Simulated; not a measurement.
The crystal is MoS2 (P6_3/mmc).

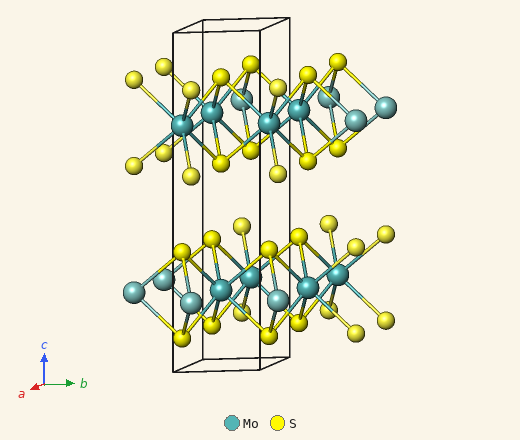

The structure (molybdenum teal, sulfur yellow). 2×2×1 cells are drawn. Some periodic images of atoms are drawn too.

The database entry behind the starting cell differs from later determinations by our own check (about 0.3 % long), so it need not match the best structure at ambient conditions.

```xyz
6
Lattice="3.1690 0.0000 0.0000 -1.5845 2.7444 0.0000 0.0000 0.0000 12.3240" Properties=species:S:1:pos:R:3 pbc="T T T"
Mo    0.0000    1.8296    3.0810
Mo    1.5845    0.9148    9.2430
S     0.0000    1.8296    7.6779
S     1.5845    0.9148    1.5159
S     0.0000    1.8296   10.8081
S     1.5845    0.9148    4.6461
```

The cell and positions come from the Crystallography Open Database and are kept as given unless a step says otherwise.

Gaps computed with an electronic-structure code without a self-energy: PBE 0.89 eV, PBE+SOC 0.88 eV and HSE06+SOC 1.44 eV.

What gap should G0W0 on PBE give (9×9×2 mesh, 1802 empty bands, screening to 380 eV, hard PAW files)?

About 1.29 eV: on its mesh the run moves the gap from 0.96 eV by +0.40 eV, and the mesh misses the edges by 0.07 eV. Bands and cutoff are finite, so the gap is not at the basis limit. The miss can reach some tenths of an eV and take either sign; the mesh is an error of its own. The many-body steps are scalar-relativistic: spin-orbit coupling is not in them.

Measured cost of this study's runs, whether or not they are used above (MoS2, 6 atoms), all on 1 × NVIDIA H100 80GB HBM3 (shared by up to 3 runs) with 4 threads of AMD EPYC 7R13 (Zen 3), shared host:

| run | level | k-mesh | cutoff | empty bands | screening cutoff | frequencies | wall time |
| --- | --- | --- | --- | --- | --- | --- | --- |
| SCF and bands | PBE | 12×12×2 | 420 eV | – | – | – | 7 s |
| G0W0 | PBE | 9×9×2 | 510 eV | 1802 | 380 eV | contour deformation | 13 min |
| SCF and bands | PBE, spin-orbit | 12×12×2 | 420 eV | – | – | – | 13 s |
| SCF and bands | HSE06, spin-orbit | 6×6×2 | 420 eV | – | – | – | 44 s |

[Paths, hosts, dates, memory and timing lines, banners, echoed tables and standing remarks are left out of the program output.]

[Logs are printed without paths, hosts, clocks, repeated set-up lines and the standing remarks that a program may print on its own settings, such as how far it seeks lower states.]

[Runs of the session that timed out or met a known fault of the program may be left out.]

[Cells called generated may have been cut or substituted from an entry of the Crystallography Open Database or the Materials Project.]

[Hosts, paths, dates, database ids (printed as entryN), source tags and the programs' standing remarks are cut or masked in the printed files.]
